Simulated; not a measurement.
CoSi$_{2}$ (18 atoms in the cell), run with an electronic-structure code.

```
crystal:
  lattice:
    - [15.7, 0.0, 0.0]
    - [0.0, 16.0, 0.0]
    - [0.0, 0.0, 5.2265341409]
  atoms:
    - { symbol: Co, position: [0.5340621019, 0.5334198486, 0.0] }
    - { symbol: Si, position: [0.2959375438, 0.458302181, 0.7503287567] }
    - { symbol: Si, position: [0.6272759873, 0.4627507849, 0.7457023916] }
    - { symbol: Si, position: [0.6253949154, 0.623031638, 0.7648832299] }
    - { symbol: Co, position: [0.5450814411, 0.3728421366, 0.5] }
    - { symbol: Co, position: [0.5465545047, 0.7023641216, 0.5] }
    - { symbol: Si, position: [0.6253949154, 0.623031638, 0.2351167701] }
    - { symbol: Si, position: [0.2959375438, 0.458302181, 0.2496712433] }
    - { symbol: Si, position: [0.6272759873, 0.4627507849, 0.2542976084] }
    - { symbol: Co, position: [0.3704110902, 0.5442439566, 0.5] }
    - { symbol: Co, position: [0.7062415498, 0.5456687076, 0.5] }
    - { symbol: Si, position: [0.454826367, 0.4556766737, 0.2548368102] }
    - { symbol: Si, position: [0.4574767184, 0.2997648466, 0.2497393871] }
    - { symbol: Si, position: [0.4620469161, 0.6248874778, 0.2542953386] }
    - { symbol: Co, position: [0.3663845842, 0.3688864647, 0.0] }
    - { symbol: Si, position: [0.4574767184, 0.2997648466, 0.7502606129] }
    - { symbol: Si, position: [0.4620469161, 0.6248874778, 0.7457046614] }
    - { symbol: Si, position: [0.454826367, 0.4556766737, 0.7451631898] }
basis:
  ecutwfc: 420
kpoints:
  mp_grid: { grid: [1, 1, 10] }
hamiltonian:
  xc: pbe
scf:
  occupations: { method: gaussian, width: 0.05 }
  max_iter: 5
output:
  forces: true
  eigenvalues: true
  stress: true
```

Launched with:
```bash
dft run input.yaml --threads 4 --pin off --max-ram 11264MiB --backend cpu --events-out ev --progress --plain --runs-dir out
```

**How does the iteration go?**

It did not converge: it stopped after 5 iterations. The residual is still falling at the last step (down to 1.2 × 10⁻³). From the first spectrum the program read the system as an insulator and chose the LDOS preconditioner. The input holds a fault, too few SCF iterations: scf.max_iter set to 5.

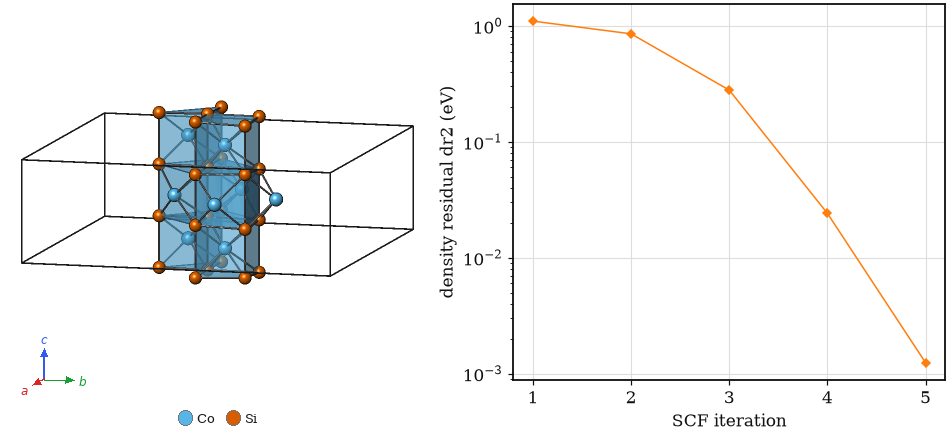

Beside the plot: the structure.

SCF iterations of a calculation: density residual dr2. The starting density is a sum of atomic densities corrected by a trained network.

Time and hardware: the run behind this (18 atoms in its input) lasted 24 s of wall time on 4 threads of Intel Xeon Platinum 8175M (Skylake/Cascade Lake), with a peak memory of 2.5 GiB. The host was shared, so the time is rough. The program was a development build.
